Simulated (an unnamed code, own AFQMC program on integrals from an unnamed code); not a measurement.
# CuF (singlet): quantum Monte Carlo beside coupled cluster at distance Cu1–F2 = 1.765 Å, def2-SVP

Aim: compute CuF (singlet) with auxiliary-field quantum Monte Carlo on the same integrals as coupled cluster, and set the energies side by side.

Method: def2-SVP, frozen cores; program: unnamed code, Gaussian basis, and an in-house AFQMC program on its integrals; all values are calculated.

To be run: PBE (unrestricted); r2SCAN (unrestricted); PBE0 (unrestricted); B3LYP (unrestricted); wB97M-V (unrestricted); B2PLYP (unrestricted); CCSD(T) on RHF; CCSDT(Q) on RHF; Phaseless AFQMC, CISD trial on RHF; Phaseless AFQMC, single-determinant trial on RHF; Free-projection AFQMC, CISD trial on RHF; UHF; CCSD(T) on UHF; CCSDT(Q) on UHF; Phaseless AFQMC, CISD trial on UHF; Phaseless AFQMC, single-determinant trial on UHF; Free-projection AFQMC, CISD trial on UHF.

4 further runs of the same task are left out: 4 that didn't finish.

### Step 1. What is computed

The geometry derives from a PBE0/def2-TZVP stationary point (not a proven minimum). One bond is set to the value named and the two fragments are kept rigid.

2 atoms, charge 0, spin multiplicity 1.

Atoms are counted from 1 here; the program's logs count them from 0.

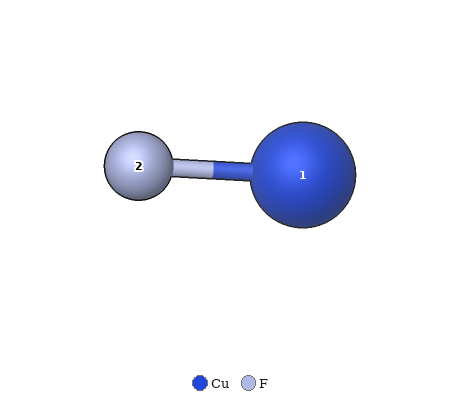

The geometry (copper blue, fluorine light blue); atoms are numbered from 1 in the order of the file.

As a file:

```
Cu    0.0000    0.0000    0.0000
F     0.0000    0.0000    1.7648
```

### Step 2. PBE (unrestricted)

File in.yaml:

```yaml
crystal:
  periodic: [false, false, false]
  atoms:
    - {symbol: Cu, position_ang: [0.000000, 0.000000, 0.000000]}
    - {symbol: F, position_ang: [0.000000, 0.000000, 1.764798]}
basis:
  gaussian: {orbitals: def2-SVP}
magnetization: {spin_polarized: true, initial_magnetization: 0}
hamiltonian: {xc: {name: PBE}}
output: {orbitals: {seedname: orbitals}}
```

Started as:

```
> dft run in.yaml --threads 1 --pin off --events-out ev --progress --plain --max-ram 1382MiB
```

Log:

```text
Functional definition: PBE
  name "PBE"
  cite "Perdew, Burke & Ernzerhof, Phys. Rev. Lett. 77, 3865 (1996) doi:10.1103/PhysRevLett.77.3865"
  parent pbe
  parameter kappa = 0.804
  parameter beta = 0.06672455060314922
  exchange = pbe_x(kappa = kappa, mu = beta*pi^2/3)
  correlation = pbe_c(beta = beta)
532 factors; their error is unknown
mean field evaluation 1: about -47333.7926 eV, gradient 4.0e1 eV
mean field evaluation 2: about -47234.9838 eV, gradient 1.7e2 eV
mean field evaluation 4: about -47337.3183 eV, gradient 2.5e1 eV
mean field evaluation 8: about -47339.1606 eV, gradient 2.1e-2 eV
mean field evaluation 16: about -47339.1272 eV, gradient 1.1e-5 eV
mean field evaluation 32: about -47339.1272 eV, gradient 3.6e-2 eV
mean field -47339.12719491 eV, -1739.6808368000 hartree, gradient 1.1e-5 eV, S^2 0.000000; 6 other end points of the search recorded, 0 dependent functions left out
reference -47339.12725313 eV, -1739.6808389395 hartree; 19, 19 occupied and 26, 26 virtual orbitals, 532 factors
Total energy: -47339.12725313 eV, -1739.6808389395 hartree
```

It took 3.3 s on 1 thread of Arm Neoverse V2, shared host.

From the report: ⟨S²⟩ of the determinant 0.000 (pure singlet: 0.00).

### Step 3. r2SCAN (unrestricted)

Changes to in.yaml since step 2:

```diff
@@ -8,3 +8,2 @@
 magnetization: {spin_polarized: true, initial_magnetization: 0}
-hamiltonian: {xc: {name: PBE}}
-output: {orbitals: {seedname: orbitals}}
+hamiltonian: {xc: {name: r2SCAN}}
```

The command is unchanged.

Log:

```text
Functional definition: r2SCAN
  name "r2SCAN"
  cite "Furness, Kaplan, Ning, Perdew & Sun, J. Phys. Chem. Lett. 11, 8208 (2020) doi:10.1021/acs.jpclett.0c02405"
  cite "Furness, Kaplan, Ning, Perdew & Sun, J. Phys. Chem. Lett. 11, 9248 (2020) doi:10.1021/acs.jpclett.0c03077"
  parent r2scan
  parameter k0 = 0.174
  parameter k1 = 0.065
  parameter a1 = 4.9479
  exchange = r2scan_x(k0 = k0, k1 = k1, a1 = a1)
  correlation = r2scan_c
532 factors; their error is unknown
mean field evaluation 1: about -47341.3479 eV, gradient 4.1e1 eV
mean field evaluation 2: about -47261.3697 eV, gradient 1.6e2 eV
mean field evaluation 4: about -47345.9588 eV, gradient 1.8e1 eV
mean field evaluation 8: about -47346.8952 eV, gradient 1.3e-1 eV
mean field evaluation 16: about -47346.8952 eV, gradient 4.7e-5 eV
mean field -47346.89524273 eV, -1739.9663072919 hartree, gradient 2.0e-5 eV, S^2 0.000000; 2 other end points of the search recorded, 0 dependent functions left out
reference -47346.89528330 eV, -1739.9663087829 hartree; 19, 19 occupied and 26, 26 virtual orbitals, 532 factors
Total energy: -47346.89528330 eV, -1739.9663087829 hartree
```

It took 3 s on 1 thread of Arm Neoverse V2, shared host.

From the report: ⟨S²⟩ of the determinant 0.000 (pure singlet: 0.00).

### Step 4. PBE0 (unrestricted)

Changes to in.yaml since step 3:

```diff
@@ -8,2 +8,3 @@
 magnetization: {spin_polarized: true, initial_magnetization: 0}
-hamiltonian: {xc: {name: r2SCAN}}
+hamiltonian: {xc: {name: PBE0}}
+output: {orbitals: {seedname: orbitals}}
```

The command is unchanged.

Log:

```text
Functional definition: PBE0
  name "PBE0"
  cite "Adamo & Barone, J. Chem. Phys. 110, 6158 (1999) doi:10.1063/1.478522"
  cite "Perdew, Burke & Ernzerhof, Phys. Rev. Lett. 77, 3865 (1996) doi:10.1103/PhysRevLett.77.3865"
  parent pbe
  parameter a = 0.25
  parameter kappa = 0.804
  parameter beta = 0.06672455060314922
  exchange = (1 - a)*pbe_x(kappa = kappa, mu = beta*pi^2/3) + a*exact_x
  correlation = pbe_c(beta = beta)
478 factors; integrals over basis functions are off by at most 5.9e-4 eV
mean field evaluation 1: about -47334.0838 eV, gradient 4.0e1 eV
mean field evaluation 2: about -47296.9022 eV, gradient 1.2e2 eV
mean field evaluation 4: about -47339.0264 eV, gradient 6.9e0 eV
mean field evaluation 8: about -47339.2289 eV, gradient 8.6e-2 eV
mean field evaluation 16: about -47339.2289 eV, gradient 1.4e-5 eV
mean field -47339.22890925 eV, -1739.6845747333 hartree, gradient 1.4e-5 eV, S^2 0.000000; 2 other end points of the search recorded, 0 dependent functions left out
reference -47339.22896078 eV, -1739.6845766269 hartree; 19, 19 occupied and 26, 26 virtual orbitals, 478 factors
Total energy: -47339.22896078 eV, -1739.6845766269 hartree
```

It took 1.6 s on 1 thread of Arm Neoverse V2, shared host.

From the report: ⟨S²⟩ of the determinant 0.000 (pure singlet: 0.00).

### Step 5. B3LYP (unrestricted)

Changes to in.yaml since step 4:

```diff
@@ -8,3 +8,2 @@
 magnetization: {spin_polarized: true, initial_magnetization: 0}
-hamiltonian: {xc: {name: PBE0}}
-output: {orbitals: {seedname: orbitals}}
+hamiltonian: {xc: {name: B3LYP}}
```

Same command.

Log, cut to the lines that bear on the results:

```text
Functional definition: B3LYP
  name "B3LYP"
  cite "Stephens, Devlin, Chabalowski & Frisch, J. Phys. Chem. 98, 11623 (1994) doi:10.1021/j100096a001"
  cite "Becke, Phys. Rev. A 38, 3098 (1988) doi:10.1103/PhysRevA.38.3098"
  cite "Lee, Yang & Parr, Phys. Rev. B 37, 785 (1988) doi:10.1103/PhysRevB.37.785"
  cite "Vosko, Wilk & Nusair, Can. J. Phys. 58, 1200 (1980) doi:10.1139/p80-159"
[...]
478 factors; integrals over basis functions are off by at most 5.9e-4 eV
[...]
mean field -47349.75991222 eV, -1740.0715819541 hartree, gradient 4.0e-5 eV, S^2 0.000000; 2 other end points of the search recorded, 0 dependent functions left out
reference -47349.76013763 eV, -1740.0715902377 hartree; 19, 19 occupied and 26, 26 virtual orbitals, 478 factors
Total energy: -47349.76013763 eV, -1740.0715902377 hartree
```

It took 1.5 s on 1 thread of Arm Neoverse V2, shared host.

From the report: ⟨S²⟩ of the determinant 0.000 (pure singlet: 0.00).

### Step 6. wB97M-V (unrestricted)

Changes to in.yaml since step 5:

```diff
@@ -8,2 +8,3 @@
 magnetization: {spin_polarized: true, initial_magnetization: 0}
-hamiltonian: {xc: {name: B3LYP}}
+hamiltonian: {xc: {name: wB97M-V}}
+output: {orbitals: {seedname: orbitals}}
```

The command is unchanged.

Log, cut to the lines that bear on the results:

```text
Functional definition: wB97M-V
  name "wB97M-V"
  cite "Mardirossian & Head-Gordon, J. Chem. Phys. 144, 214110 (2016) doi:10.1063/1.4952647"
  cite "Becke, J. Chem. Phys. 107, 8554 (1997) doi:10.1063/1.475007"
  cite "Vydrov & Van Voorhis, J. Chem. Phys. 133, 244103 (2010) doi:10.1063/1.3521275"
  # Of w^i u^j: cxij and so on, Table III.
[...]
  gx(w, u) = 1 - cx + cx01*u + cx10*w
  gss(w, u) = css00 + css04*u^4 + css10*w + css20*w^2 + css43*w^4*u^3
  gos(w, u) = cos00 + cos10*w + (cos20 + cos21*u)*w^2 + (cos60 + cos61*u)*w^6
[...]
      + integral(e_c_pw_mod_opposite_spin*gos(b97_w_opposite, b97_u_opposite)) + vv10(b, c)
478 factors; integrals over basis functions are off by at most 5.9e-4 eV
76 factors; integrals over basis functions are off by at most 1.4e-4 eV
[...]
mean field -47345.37228075 eV, -1739.9103394718 hartree, gradient 5.2e-5 eV, S^2 0.000000; 1 other end points of the search recorded, 0 dependent functions left out
reference -47345.37235671 eV, -1739.9103422630 hartree; 19, 19 occupied and 26, 26 virtual orbitals, 478 factors
Total energy: -47345.37235671 eV, -1739.9103422630 hartree
```

It took 6.5 s on 1 thread of Arm Neoverse V2, shared host.

From the report: ⟨S²⟩ of the determinant 0.000 (pure singlet: 0.00).

### Step 7. B2PLYP (unrestricted)

Changes to in.yaml since step 6:

```diff
@@ -8,3 +8,3 @@
 magnetization: {spin_polarized: true, initial_magnetization: 0}
-hamiltonian: {xc: {name: wB97M-V}}
-output: {orbitals: {seedname: orbitals}}
+hamiltonian: {xc: {name: B2PLYP}}
+correlation: {electrons: outside_noble_gas}
```

The command is unchanged.

Log, cut to the lines that bear on the results:

```text
Functional definition: B2PLYP
  name "B2PLYP"
  cite "Grimme, J. Chem. Phys. 124, 034108 (2006) doi:10.1063/1.2148954"
  cite "Becke, Phys. Rev. A 38, 3098 (1988) doi:10.1103/PhysRevA.38.3098"
  cite "Lee, Yang & Parr, Phys. Rev. B 37, 785 (1988) doi:10.1103/PhysRevB.37.785"
[...]
478 factors; integrals over basis functions are off by at most 5.9e-4 eV
[...]
mean field -47333.02266500 eV, -1739.4564994638 hartree, gradient 1.2e-6 eV, S^2 0.000000; 4 other end points of the search recorded, 0 dependent functions left out
10 core orbitals not correlated: weight in the atoms' cores, before any rotation towards them, 1.000 or more for the frozen orbitals, at most 0.000 for the correlated occupied ones
reference -47333.02281325 eV, -1739.4565049118 hartree; 9, 9 occupied and 26, 26 virtual orbitals, 478 factors
second order -16.38085728 eV of doubles, -0.00000000 eV of singles
Total energy: -47337.44564472 eV, -1739.6190409702 hartree
```

Wall time 3.7 s (1 thread of Arm Neoverse V2, shared host).

From the report: ⟨S²⟩ of the determinant 0.000 (pure singlet: 0.00).

### Step 8. CCSD(T) on RHF

File in.yaml:

```yaml
crystal:
  periodic: [false, false, false]
  atoms:
    - {symbol: Cu, position_ang: [0.000000, 0.000000, 0.000000]}
    - {symbol: F, position_ang: [0.000000, 0.000000, 1.764798]}
basis:
  gaussian: {orbitals: def2-SVP}
magnetization: {spin_polarized: false}
correlation: {method: ccsd_t, electrons: outside_noble_gas, hamiltonian_folder: ham}
```

The command is unchanged.

Log, cut to the lines that bear on the results:

```text
Functional definition: HF
  name "HF"
  cite "Fock, Z. Phys. 61, 126 (1930) doi:10.1007/BF01340294"
  parent pbe
[...]
478 factors; integrals over basis functions are off by at most 5.9e-4 eV
[...]
mean field -47294.79480354 eV, -1738.0516514667 hartree, gradient 2.4e-6 eV, S^2 0.000000; 0 other end points of the search recorded, 0 dependent functions left out
10 core orbitals not correlated: weight in the atoms' cores, before any rotation towards them, 1.000 or more for the frozen orbitals, at most 0.000 for the correlated occupied ones
reference -47294.79480354 eV, -1738.0516514667 hartree; 9, 9 occupied and 26, 26 virtual orbitals, 478 factors
second order -13.38637758 eV of doubles, -0.00000000 eV of singles
cycle   1  -11.92439993 eV  change     1.5e0 eV  update   1.4e-1
[...]
cycle  14  -12.52046034 eV  change    2.1e-5 eV  update   7.4e-6
perturbative correction -0.35869236 eV, -0.0131817010 hartree
Total energy: -47307.67395623 eV, -1738.5249515984 hartree
```

It took 0.54 s on 1 thread of Arm Neoverse V2, shared host.

From the report: correlation -12.8792 eV; T1 0.043; largest double amplitude 0.03.

This run also writes the integrals to the folder ham.

### Step 9. CCSDT(Q) on RHF

Changes to in.yaml since step 8:

```diff
@@ -8,2 +8,2 @@
 magnetization: {spin_polarized: false}
-correlation: {method: ccsd_t, electrons: outside_noble_gas, hamiltonian_folder: ham}
+correlation: {method: ccsdt_q, electrons: outside_noble_gas}
```

Same command.

Log, cut to the lines that bear on the results:

```text
Functional definition: HF
  name "HF"
  cite "Fock, Z. Phys. 61, 126 (1930) doi:10.1007/BF01340294"
  parent pbe
[...]
790 factors; integrals over basis functions are off by at most 1.4e-7 eV
[...]
mean field -47294.79508727 eV, -1738.0516618938 hartree, gradient 1.5e-6 eV, S^2 0.000000; 0 other end points of the search recorded, 0 dependent functions left out
10 core orbitals not correlated: weight in the atoms' cores, before any rotation towards them, 1.000 or more for the frozen orbitals, at most 0.000 for the correlated occupied ones
reference -47294.79508727 eV, -1738.0516618938 hartree; 9, 9 occupied and 26, 26 virtual orbitals, 790 factors
second order -13.38642935 eV of doubles, -0.00000000 eV of singles
cycle   1  -11.92441207 eV  change     1.5e0 eV  update   1.5e-1
[...]
cycle  24  -12.89678115 eV  change   -3.4e-7 eV  update   6.3e-7
perturbative correction 0.03475701 eV, 0.0012772964 hartree
Total energy: -47307.65711141 eV, -1738.5243325628 hartree
```

Run time: 11 s. Hardware: 1 thread of Arm Neoverse V2, shared host.

From the report: correlation -12.8620 eV; T1 0.036; largest double amplitude 0.04.

### Step 10. Phaseless AFQMC, CISD trial on RHF

It reads the integrals that the CCSD(T) run on this determinant wrote.

Started as:

```
> afqmc ham --method phaseless --trial cisd --walkers 60 --populations 1 --least-time 40 --time-step 0.005 --steps-per-block 50 --equilibration-blocks 40 --max-blocks 300 --target-error 0.00051 --factor-cut 1e-05 --seed 4435 --release-times 0.24,0.6,1.2,1.8,2.6 --release-step 0.04 --release-every 4 --taylor-order 6
```

Log:

```text
orbitals 35  electrons 9 9  factors 289 of 478
reference energy -1738.05165147 Eh
CCSD correlation -0.46011878 Eh in 15 cycles, weight of the determinant in the CISD state 0.8587
energy of the start -1738.511770 Eh
 block  time / (1/Eh)  mean weight  energy / Eh
     1     0.250  0.9979  -1738.512967
     2     0.500  1.0019  -1738.514822
     3     0.750  1.0054  -1738.522940
     4     1.000  0.9992  -1738.526985
     5     1.250  1.0031  -1738.530909
     6     1.500  0.9993  -1738.520528
     7     1.750  1.0014  -1738.512377
     8     2.000  0.9987  -1738.516642
     9     2.250  0.9994  -1738.526793
    10     2.500  0.9995  -1738.533448
    17     4.250  0.9994  -1738.517521
    25     6.250  1.0003  -1738.532857
    33     8.250  1.0001  -1738.515713
    41    10.250  1.0015  -1738.551987
    49    12.250  0.9986  -1738.532712
    57    14.250  0.9962  -1738.531868
    65    16.250  0.9962  -1738.551289
    73    18.250  1.0012  -1738.558411
    81    20.250  0.9977  -1738.531584
    89    22.250  1.0000  -1738.544780
    97    24.250  1.0012  -1738.501167
   105    26.250  0.9992  -1738.524232
   113    28.250  0.9919  -1738.503452
   121    30.250  1.0017  -1738.504035
   129    32.250  1.0012  -1738.518903
   137    34.250  1.0046  -1738.570745
   145    36.250  1.0029  -1738.549969
   153    38.250  1.0013  -1738.515215
   161    40.250  1.0010  -1738.547832
   169    42.250  1.0044  -1738.514218
   177    44.250  1.0004  -1738.534453
   185    46.250  1.0009  -1738.566102
   193    48.250  0.9982  -1738.535409
   201    50.250  0.9992  -1738.498471
   209    52.250  0.9920  -1738.540942
   217    54.250  1.0014  -1738.522597
   225    56.250  0.9965  -1738.504868
   233    58.250  0.9994  -1738.513543
   241    60.250  0.9998  -1738.532742
   249    62.250  0.9999  -1738.489674
   257    64.250  1.0024  -1738.510242
   265    66.250  1.0016  -1738.506179
   273    68.250  0.9978  -1738.525803
   281    70.250  0.9985  -1738.530704
   289    72.250  1.0025  -1738.509514
   297    74.250  1.0036  -1738.519073
   305    76.250  0.9981  -1738.512819
   313    78.250  0.9993  -1738.523970
   321    80.250  1.0028  -1738.508437
   329    82.250  1.0012  -1738.511317
   337    84.250  1.0049  -1738.539535
blocks merged  error / Eh  count
     1  0.001141  300
     2  0.001268  150
     4  0.001268  75
     8  0.001196  37
    16  0.001209  18
    32  0.001343  9
released: time / (1/Eh)  energy / Eh  error  mean overlap
  0.24  -1738.528599  0.002502  0.9891
  0.60  -1738.531579  0.003208  0.9694
  1.20  -1738.523357  0.005469  0.9600
  1.80  -1738.526800  0.008288  0.9133
  2.60  -1738.521568  0.013563  0.9222
energy -1738.527885 +/- 0.001209 Eh
```

Energy -47307.7538 ± 0.0329 eV. Caveats: constraint bias not in the error; error above the target.

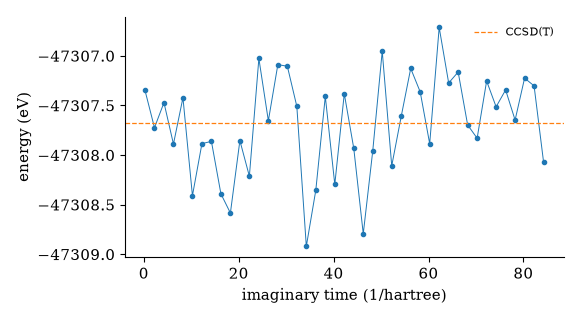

Block energies along the walk.

### Step 11. Phaseless AFQMC, single-determinant trial on RHF

It reads the integrals that the CCSD(T) run on this determinant wrote.

Started as:

```
> afqmc ham --method phaseless --trial hf --walkers 120 --populations 1 --least-time 40 --time-step 0.005 --steps-per-block 20 --equilibration-blocks 160 --max-blocks 600 --target-error 0.0015300000000000001 --factor-cut 1e-05 --seed 3210 --taylor-order 6
```

Log:

```text
orbitals 35  electrons 9 9  factors 289 of 478
reference energy -1738.05165147 Eh
CCSD correlation -0.46011878 Eh in 15 cycles, weight of the determinant in the CISD state 0.8587
energy of the start -1738.051651 Eh
 block  time / (1/Eh)  mean weight  energy / Eh
     1     0.100  1.0062  -1738.256157
     2     0.200  1.0062  -1738.347786
     3     0.300  1.0067  -1738.439324
     4     0.400  1.0027  -1738.452882
     5     0.500  1.0030  -1738.516728
     6     0.600  1.0007  -1738.511547
     7     0.700  0.9993  -1738.483688
     8     0.800  1.0014  -1738.492085
     9     0.900  1.0015  -1738.474089
    10     1.000  0.9984  -1738.487233
    20     2.000  1.0032  -1738.554933
    39     3.900  0.9988  -1738.566118
    58     5.800  1.0011  -1738.497151
    77     7.700  1.0004  -1738.473285
    96     9.600  0.9983  -1738.552406
   115    11.500  0.9981  -1738.499996
   134    13.400  1.0036  -1738.578864
   153    15.300  1.0045  -1738.571145
   172    17.200  1.0016  -1738.628263
   191    19.100  1.0044  -1738.540573
   210    21.000  1.0006  -1738.545897
   229    22.900  0.9977  -1738.550043
   248    24.800  1.0007  -1738.551206
   267    26.700  1.0018  -1738.515530
   286    28.600  0.9966  -1738.519455
   305    30.500  1.0010  -1738.623860
   324    32.400  0.9980  -1738.464456
   343    34.300  1.0075  -1738.600928
   362    36.200  0.9925  -1738.555160
   381    38.100  0.9977  -1738.627832
   400    40.000  1.0032  -1738.539926
   419    41.900  0.9978  -1738.534872
   438    43.800  0.9993  -1738.624279
   457    45.700  1.0038  -1738.559077
   476    47.600  0.9973  -1738.521831
   495    49.500  1.0025  -1738.580988
   514    51.400  0.9962  -1738.592124
   533    53.300  1.0045  -1738.586340
   552    55.200  1.0024  -1738.459161
   571    57.100  0.9994  -1738.491564
   590    59.000  1.0035  -1738.578675
   609    60.900  1.0032  -1738.541730
   628    62.800  1.0005  -1738.551917
   647    64.700  1.0006  -1738.485988
   666    66.600  0.9996  -1738.551006
   685    68.500  0.9977  -1738.550247
   704    70.400  0.9961  -1738.556335
   723    72.300  0.9958  -1738.588547
   742    74.200  1.0007  -1738.480068
blocks merged  error / Eh  count
     1  0.002127  600
     2  0.002744  300
     4  0.003489  150
     8  0.004282  75
    16  0.004779  37
    32  0.004630  18
    64  0.005082  9
energy -1738.545279 +/- 0.004779 Eh
```

Energy -47308.2271 ± 0.1300 eV. The run doesn't count as converged. Caveats: constraint bias not in the error; error above the target.

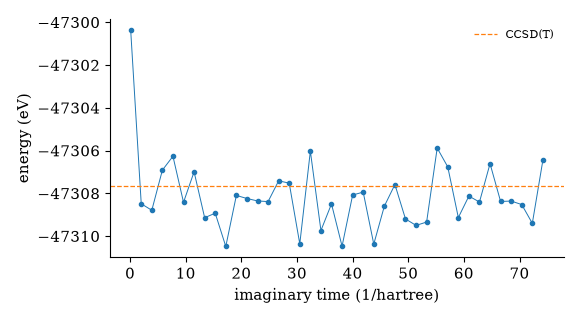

Block energies along the walk.

### Step 12. Free-projection AFQMC, CISD trial on RHF

It reads the integrals that the CCSD(T) run on this determinant wrote.

Started as:

```
> afqmc ham --method free --trial cisd --walkers 60 --time-step 0.03 --max-blocks 80 --target-error 0.00051 --factor-cut 1e-05 --seed 4894 --times 0,0.21,0.42,0.81,1.2,1.8,2.4,3 --taylor-order 8
```

Log:

```text
orbitals 35  electrons 9 9  factors 289 of 478
reference energy -1738.05165147 Eh
CCSD correlation -0.46011878 Eh in 15 cycles, weight of the determinant in the CISD state 0.8587
repeat  energy at the last time / Eh  error
    10  -1738.541336  0.010188
    20  -1738.531664  0.006353
    30  -1738.530368  0.005026
    40  -1738.529792  0.004255
    50  -1738.529933  0.003660
    60  -1738.529132  0.003174
    70  -1738.528153  0.002930
    80  -1738.528056  0.003048
time / (1/Eh)  energy / Eh  error  mean overlap
  0.00  -1738.513815  0.001316  1.1674
  0.21  -1738.519315  0.000875  1.1685
  0.42  -1738.521701  0.000962  1.1700
  0.81  -1738.522805  0.001111  1.1593
  1.20  -1738.524514  0.001325  1.1445
  1.80  -1738.522238  0.001778  1.1710
  2.40  -1738.523102  0.002866  1.1623
  3.00  -1738.528056  0.003048  1.0873
energy -1738.528056 +/- 0.003048 Eh
```

Energy -47307.7584 ± 0.0829 eV. The run doesn't count as converged. Caveats: remainder of the start not in the error; error above the target.

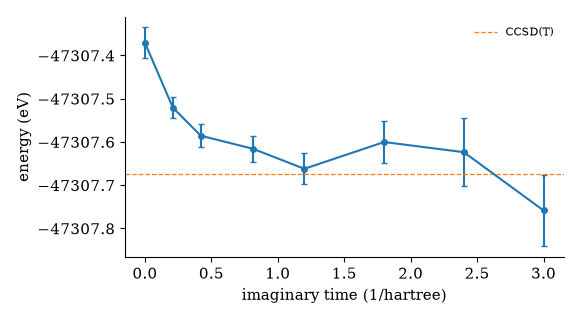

Energy against projection time, with error bars.

[end of part 1 of 2]
